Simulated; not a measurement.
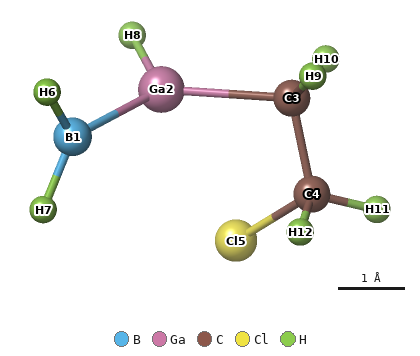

*The starting structure (ball-and-stick view, seen at a tilt; atoms are numbered from 1 in the order of the input). Sticks mark near contacts.*

Bond lengths as drawn: B–Ga 2.07 Å, B–H 1.20 Å, C–C 1.51 Å, C–Cl 1.83 Å, C–Ga 2.02 Å, C–H 1.09 Å and Ga–H 1.58 Å.

**Molecular dynamics, with input and output: C$_{2}$H$_{7}$BClGa (part 1 of 2)**

The run: molecular dynamics of C$_{2}$H$_{7}$BClGa, SMILES [BH2][GaH][CH2]CCl. Method and program: RKS r2SCAN/6-31G*.

The geometry comes from this level: PBE0-D4/def2-TZVP. Figures and captions count atoms from 1; the log counts them from 0 in places.

Input
```yaml
crystal:
  periodic: [false, false, false]
  atoms:
    - {symbol: B, position_ang: [-1.990803, 1.379009, 0.012530]}
    - {symbol: Ga, position_ang: [-0.019350, 1.072126, -0.553386]}
    - {symbol: C, position_ang: [1.200059, -0.145524, 0.492241]}
    - {symbol: C, position_ang: [0.693407, -1.530252, 0.189221]}
    - {symbol: Cl, position_ang: [0.015124, -1.555461, -1.507468]}
    - {symbol: H, position_ang: [-2.292723, 2.236197, 0.796341]}
    - {symbol: H, position_ang: [-2.899999, 0.724847, -0.413323]}
    - {symbol: H, position_ang: [0.667004, 1.890073, -1.713766]}
    - {symbol: H, position_ang: [1.179532, 0.033977, 1.569939]}
    - {symbol: H, position_ang: [2.225438, -0.019294, 0.141273]}
    - {symbol: H, position_ang: [1.443529, -2.320662, 0.198990]}
    - {symbol: H, position_ang: [-0.144218, -1.820335, 0.821509]}
basis:
  gaussian: {orbitals: "6-31G*"}
hamiltonian: {xc: {name: r2SCAN}}
md: {timestep: 2 fs, n_steps: 20, ensemble: nve, temperature: 500, initial_velocities: maxwell_boltzmann, seed: 932}
```

Run on 4 threads of Arm Neoverse V2, 23 GiB of memory available, shared host.

Launched with:
```bash
dft run in.yaml --threads 4 --pin off --events-out ev --progress --plain --max-ram 10444MiB
```

The program's output
```
Functional definition: r2SCAN
  name "r2SCAN"
  cite "Furness, Kaplan, Ning, Perdew & Sun, J. Phys. Chem. Lett. 11, 8208 (2020) doi:10.1021/acs.jpclett.0c02405"
  cite "Furness, Kaplan, Ning, Perdew & Sun, J. Phys. Chem. Lett. 11, 9248 (2020) doi:10.1021/acs.jpclett.0c03077"
  parent r2scan
  parameter k0 = 0.174
  parameter k1 = 0.065
  parameter a1 = 4.9479
  exchange = r2scan_x(k0 = k0, k1 = k1, a1 = a1)
  correlation = r2scan_c
1406 factors; their error is unknown
mean field evaluation 1: about -67746.2451 eV, gradient 5.3e1 eV
mean field evaluation 2: about -67735.7005 eV, gradient 8.2e1 eV
mean field evaluation 4: about -67752.6667 eV, gradient 3.9e0 eV
mean field evaluation 8: about -67752.7062 eV, gradient 3.0e-1 eV
mean field evaluation 16: about -67752.6329 eV, gradient 7.3e-4 eV
mean field -67752.63289923 eV, -2489.8633346628 hartree, gradient 5.5e-5 eV, S^2 0.000000; 0 other end points of the search recorded, 0 dependent functions left out
the calculation of the forces begins
reference -67752.63291233 eV, -2489.8633351440 hartree; 36, 36 occupied and 77, 77 virtual orbitals, 1406 factors
md step     0: t =     0.00 fs  T =   500.0 K  F+E_penalty+E_count = -67752.63289923 eV  E_kin = 0.646300 eV  conserved = -67751.98659924 eV  (30 SCF iters)
these checks for a lower state are left out or cut short: starts, cluster_reference, orbital_swaps, neighbouring_geometries, increment
1406 factors; their error is unknown
mean field -67752.50263053 eV, -2489.8585473762 hartree, gradient 2.1e-5 eV, S^2 0.000000; 0 other end points of the search recorded, 0 dependent functions left out
[... from here on the field's lines of each further geometry are left out, up to the last ...]
md step     1: t =     2.00 fs  T =   423.4 K  F+E_penalty+E_count = -67752.50263053 eV  E_kin = 0.547315 eV  conserved = -67751.95531535 eV  (30 SCF iters)
md step     2: t =     4.00 fs  T =   357.8 K  F+E_penalty+E_count = -67752.43442226 eV  E_kin = 0.462490 eV  conserved = -67751.97193232 eV  (31 SCF iters)
md step     3: t =     6.00 fs  T =   284.3 K  F+E_penalty+E_count = -67752.32696775 eV  E_kin = 0.367513 eV  conserved = -67751.95945426 eV  (30 SCF iters)
md step     4: t =     8.00 fs  T =   262.6 K  F+E_penalty+E_count = -67752.29691895 eV  E_kin = 0.339495 eV  conserved = -67751.95742391 eV  (30 SCF iters)
md step     5: t =    10.00 fs  T =   307.5 K  F+E_penalty+E_count = -67752.37245787 eV  E_kin = 0.397451 eV  conserved = -67751.97500659 eV  (30 SCF iters)
md step     6: t =    12.00 fs  T =   289.2 K  F+E_penalty+E_count = -67752.33583289 eV  E_kin = 0.373792 eV  conserved = -67751.96204105 eV  (31 SCF iters)
md step     7: t =    14.00 fs  T =   268.9 K  F+E_penalty+E_count = -67752.32042832 eV  E_kin = 0.347567 eV  conserved = -67751.97286117 eV  (31 SCF iters)
md step     8: t =    16.00 fs  T =   226.1 K  F+E_penalty+E_count = -67752.25565881 eV  E_kin = 0.292302 eV  conserved = -67751.96335702 eV  (31 SCF iters)
md step     9: t =    18.00 fs  T =   206.2 K  F+E_penalty+E_count = -67752.22462788 eV  E_kin = 0.266549 eV  conserved = -67751.95807914 eV  (30 SCF iters)
md step    10: t =    20.00 fs  T =   259.8 K  F+E_penalty+E_count = -67752.30565562 eV  E_kin = 0.335815 eV  conserved = -67751.96984093 eV  (30 SCF iters)
md step    11: t =    22.00 fs  T =   300.8 K  F+E_penalty+E_count = -67752.35064126 eV  E_kin = 0.388870 eV  conserved = -67751.96177111 eV  (30 SCF iters)
md step    12: t =    24.00 fs  T =   359.5 K  F+E_penalty+E_count = -67752.44078045 eV  E_kin = 0.464632 eV  conserved = -67751.97614881 eV  (30 SCF iters)
md step    13: t =    26.00 fs  T =   357.0 K  F+E_penalty+E_count = -67752.43192862 eV  E_kin = 0.461395 eV  conserved = -67751.97053319 eV  (30 SCF iters)
md step    14: t =    28.00 fs  T =   312.0 K  F+E_penalty+E_count = -67752.36386507 eV  E_kin = 0.403298 eV  conserved = -67751.96056714 eV  (30 SCF iters)
md step    15: t =    30.00 fs  T =   312.0 K  F+E_penalty+E_count = -67752.37587806 eV  E_kin = 0.403284 eV  conserved = -67751.97259397 eV  (29 SCF iters)
md step    16: t =    32.00 fs  T =   271.4 K  F+E_penalty+E_count = -67752.31559382 eV  E_kin = 0.350835 eV  conserved = -67751.96475856 eV  (31 SCF iters)
md step    17: t =    34.00 fs  T =   262.4 K  F+E_penalty+E_count = -67752.30539628 eV  E_kin = 0.339210 eV  conserved = -67751.96618633 eV  (31 SCF iters)
md step    18: t =    36.00 fs  T =   266.1 K  F+E_penalty+E_count = -67752.31820055 eV  E_kin = 0.343932 eV  conserved = -67751.97426899 eV  (31 SCF iters)
md step    19: t =    38.00 fs  T =   217.0 K  F+E_penalty+E_count = -67752.23838923 eV  E_kin = 0.280508 eV  conserved = -67751.95788104 eV  (49 SCF iters)
the calculation of the forces begins
reference -67752.27098218 eV, -2489.8500344566 hartree; 36, 36 occupied and 77, 77 virtual orbitals, 1406 factors
1406 factors; their error is unknown
mean field evaluation 192: about -67752.2710 eV, gradient 2.1e-5 eV
mean field -67752.27096914 eV, -2489.8500339772 hartree, gradient 2.1e-5 eV, S^2 0.000000; 1 other end points of the search recorded, 0 dependent functions left out
the calculation of the forces begins
reference -67752.27098218 eV, -2489.8500344566 hartree; 36, 36 occupied and 77, 77 virtual orbitals, 1406 factors
md step    20: t =    40.00 fs  T =   233.5 K  F+E_penalty+E_count = -67752.27096914 eV  E_kin = 0.301846 eV  conserved = -67751.96912317 eV  (50 SCF iters)
```

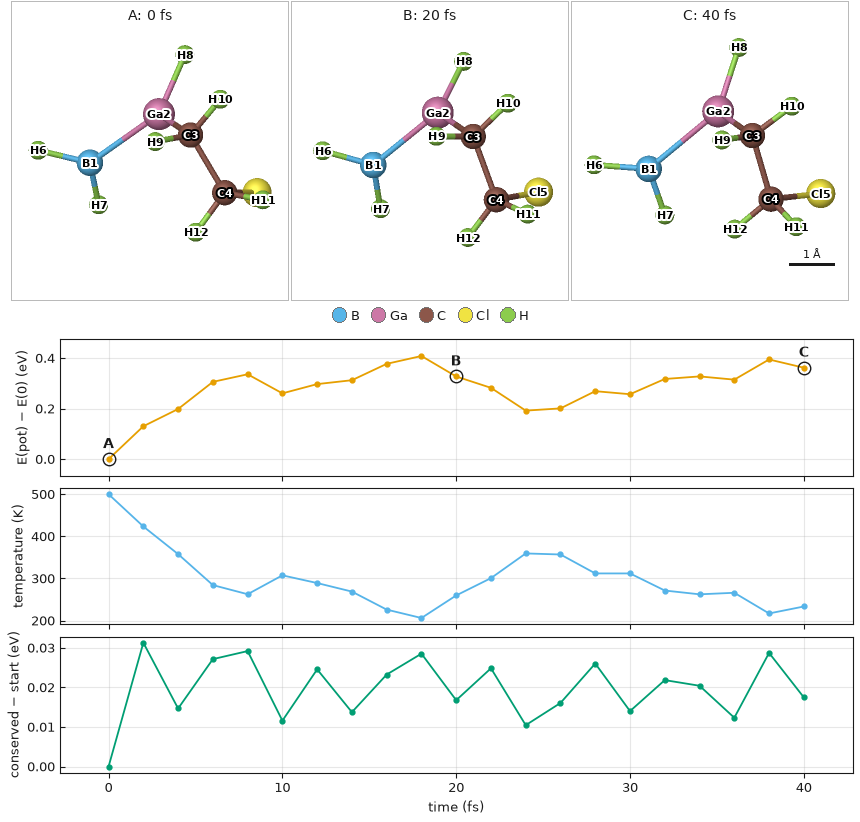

*Frames of the molecular dynamics (ball-and-stick, seen at a tilt) above the curves, on which the letters mark them.*

The trajectory kept here has 21 frames over 40 fs. The temperature starts at 500 K, ranges from 206 to 500 K and averages 286 K over the second half. The potential energy ends 0.362 eV above its first value. The conserved quantity stays within 0.031 eV. After an unweighted best fit of the last frame on the first, the root-mean-square displacement is 0.37 Å, and H11 has moved furthest (0.66 Å).

```
Total energy: -67752.27098218 eV, -2489.8500344566 hartree
Atom 0 at    -1.984876     1.212734     0.210560 Å, force     0.492922     0.165547     0.098753 eV/Å
Atom 1 at    -0.006938     1.126638    -0.576349 Å, force    -0.069365     0.245532     1.167830 eV/Å
Atom 2 at     1.244679    -0.165357     0.418155 Å, force    -0.537636    -0.178691     0.600590 eV/Å
Atom 3 at     0.400296    -1.417640     0.256462 Å, force     0.616491    -0.771464    -0.113079 eV/Å
Atom 4 at     0.093240    -1.630633    -1.540849 Å, force    -0.302504     0.139152    -0.092248 eV/Å
Atom 5 at    -2.456434     1.965098     1.054922 Å, force     0.424062    -0.189951    -0.448987 eV/Å
Atom 6 at    -2.701566     0.319641    -0.099734 Å, force    -0.359580    -0.236241    -0.122878 eV/Å
Atom 7 at     0.793659     2.049026    -1.520458 Å, force    -0.002786     0.186987    -0.499603 eV/Å
Atom 8 at     1.423030    -0.052908     1.530405 Å, force    -0.029775     0.307734    -1.077134 eV/Å
Atom 9 at     2.195193    -0.223080    -0.155752 Å, force    -0.380977    -0.156605     0.532471 eV/Å
Atom 10 at     0.787305    -2.388686     0.578494 Å, force     0.666686    -0.047419    -0.102717 eV/Å
Atom 11 at    -0.570986    -1.393500     0.733259 Å, force    -0.517536     0.535420     0.057002 eV/Å
Dipole moment:     0.005749    -0.108508     0.357480 e Å
```

Trajectory as extended XYZ (Å, eV, eV/Å), 21 frames, from step=0 to step=20
```
12
Properties=species:S:1:pos:R:3:forces:R:3 step=0 time_fs=0.0 energy=-67752.63290 temperature=500.0
B    -1.9908    1.3790    0.0125    0.1824  -0.0207  -0.0578
Ga   -0.0193    1.0721   -0.5534   -0.1849   0.0682   0.0626
C     1.2001   -0.1455    0.4922    0.0014   0.1658  -0.0310
C     0.6934   -1.5303    0.1892    0.0745  -0.0427   0.2657
Cl    0.0151   -1.5555   -1.5075   -0.1769  -0.0469  -0.4931
H    -2.2927    2.2362    0.7963   -0.0126   0.0444   0.0360
H    -2.9000    0.7248   -0.4133   -0.0453  -0.0358  -0.0199
H     0.6670    1.8901   -1.7138    0.0206  -0.0193   0.0148
H     1.1795    0.0340    1.5699   -0.0205   0.0260   0.1415
H     2.2254   -0.0193    0.1413    0.1450   0.0175  -0.0620
H     1.4435   -2.3207    0.1990    0.1245  -0.1218   0.0234
H    -0.1442   -1.8203    0.8215   -0.1081  -0.0348   0.1198
12
Properties=species:S:1:pos:R:3:forces:R:3 step=1 time_fs=2.0 energy=-67752.50263 temperature=423.4
B    -1.9789    1.3601    0.0103    0.2531   0.6431   0.6288
Ga   -0.0192    1.0772   -0.5522   -0.2728  -0.2123   0.0436
C     1.1890   -0.1422    0.4778    0.2536  -0.6231  -1.6483
C     0.6782   -1.5461    0.2013    0.2117   0.6574   0.0705
Cl    0.0215   -1.5551   -1.5087   -0.2751  -0.1529  -0.3384
H    -2.2656    2.2339    0.8217    0.0884  -0.3294  -0.3478
H    -2.8933    0.7249   -0.3829   -0.3565  -0.2661  -0.1979
H     0.5966    1.8631   -1.7396    0.2174   0.1897  -0.2021
H     1.2066    0.0478    1.5023   -0.2104   0.3198   2.1574
H     2.2184   -0.0770    0.1583    0.5133   0.2665  -0.4482
H     1.4283   -2.3480    0.1943   -0.1989   0.0899   0.2879
H    -0.1630   -1.7303    0.8621   -0.2238  -0.5825  -0.0057
12
Properties=species:S:1:pos:R:3:forces:R:3 step=2 time_fs=4.0 energy=-67752.43442 temperature=357.8
B    -1.9660    1.3435    0.0104    0.0069   0.6910   0.8191
Ga   -0.0192    1.0821   -0.5510   -0.2810  -0.3689  -0.1175
C     1.1787   -0.1409    0.4580    1.1836  -0.6368  -0.0944
C     0.6637   -1.5598    0.2136   -0.2754   1.1733   0.2460
Cl    0.0276   -1.5548   -1.5104   -0.3422  -0.2594  -0.2067
H    -2.2352    2.2190    0.8338    0.0670  -0.3714  -0.4219
H    -2.9002    0.7147   -0.3601   -0.2404  -0.2036  -0.1875
H     0.5346    1.8434   -1.7731    0.3121   0.2879  -0.2687
H     1.2255    0.0738    1.5173   -0.3057  -0.0011   0.6591
H     2.2310   -0.1246    0.1581    0.0653   0.4118  -0.4420
H     1.4055   -2.3718    0.2006   -0.3107   0.1624   0.4614
H    -0.1904   -1.6625    0.9026    0.1204  -0.8852  -0.4470
12
Properties=species:S:1:pos:R:3:forces:R:3 step=3 time_fs=6.0 energy=-67752.32697 temperature=284.3
B    -1.9531    1.3294    0.0134   -0.4438   0.2010   0.5336
Ga   -0.0194    1.0868   -0.5499   -0.1904  -0.3858  -0.4696
C     1.1722   -0.1416    0.4379    2.0180  -0.4894   1.7032
C     0.6483   -1.5697    0.2267   -0.6937   1.6692   0.2575
Cl    0.0334   -1.5549   -1.5123   -0.3690  -0.3689  -0.0942
H    -2.2021    2.1898    0.8297   -0.0674  -0.0586  -0.1467
H    -2.9163    0.6967   -0.3444    0.1895   0.0527  -0.0610
H     0.4844    1.8347   -1.8170    0.2941   0.2317  -0.0977
H     1.2328    0.0999    1.5575   -0.3341  -0.3948  -1.1823
H     2.2461   -0.1563    0.1410   -0.5168   0.4921  -0.2641
H     1.3707   -2.3895    0.2246   -0.1458   0.0364   0.4886
H    -0.2131   -1.6286    0.9259    0.2595  -0.9854  -0.6672
12
Properties=species:S:1:pos:R:3:forces:R:3 step=4 time_fs=8.0 energy=-67752.29692 temperature=262.6
B    -1.9418    1.3160    0.0182   -0.7061  -0.3267   0.1187
Ga   -0.0196    1.0913   -0.5490   -0.0480  -0.3619  -0.8863
C     1.1722   -0.1439    0.4233    1.8919  -0.5423   2.0988
C     0.6307   -1.5743    0.2407   -0.4687   1.8909  -0.1671
Cl    0.0387   -1.5554   -1.5142   -0.3583  -0.4796   0.0112
H    -2.1716    2.1584    0.8200   -0.2344   0.3924   0.2808
H    -2.9251    0.6807   -0.3311    0.4757   0.2083   0.0169
H     0.4456    1.8349   -1.8645    0.2285   0.0953   0.2041
H     1.2273    0.1108    1.5525   -0.2245  -0.4412  -1.4413
H     2.2414   -0.1693    0.1138   -0.5027   0.4616  -0.1863
H     1.3304   -2.4057    0.2673    0.0578  -0.0488   0.3707
H    -0.2260   -1.6325    0.9236   -0.1111  -0.8480  -0.4202
12
Properties=species:S:1:pos:R:3:forces:R:3 step=5 time_fs=10.0 energy=-67752.37246 temperature=307.5
B    -1.9331    1.3014    0.0235   -0.6681  -0.3033   0.0805
Ga   -0.0199    1.0956   -0.5486    0.0831  -0.3836  -1.1970
C     1.1783   -0.1480    0.4154    0.8468  -0.7804   1.1338
C     0.6116   -1.5728    0.2541    0.2092   1.5969  -0.7147
Cl    0.0437   -1.5563   -1.5162   -0.3148  -0.5835   0.1000
H    -2.1502    2.1420    0.8210   -0.2953   0.5122   0.4106
H    -2.9158    0.6728   -0.3172    0.3786   0.1274  -0.0184
H     0.4155    1.8387   -1.9043    0.1798  -0.0223   0.4651
H     1.2131    0.1048    1.4922   -0.0027  -0.1016  -0.1173
H     2.2175   -0.1645    0.0795    0.1030   0.3093  -0.2575
H     1.2923   -2.4238    0.3242    0.0930   0.1261   0.1312
H    -0.2430   -1.6688    0.9053   -0.6126  -0.4973  -0.0163
```

Run time: the run behind this (12 atoms in its input) took 66 s on 4 threads of Arm Neoverse V2. The machine was shared, so the time is rough. The program was a development build.
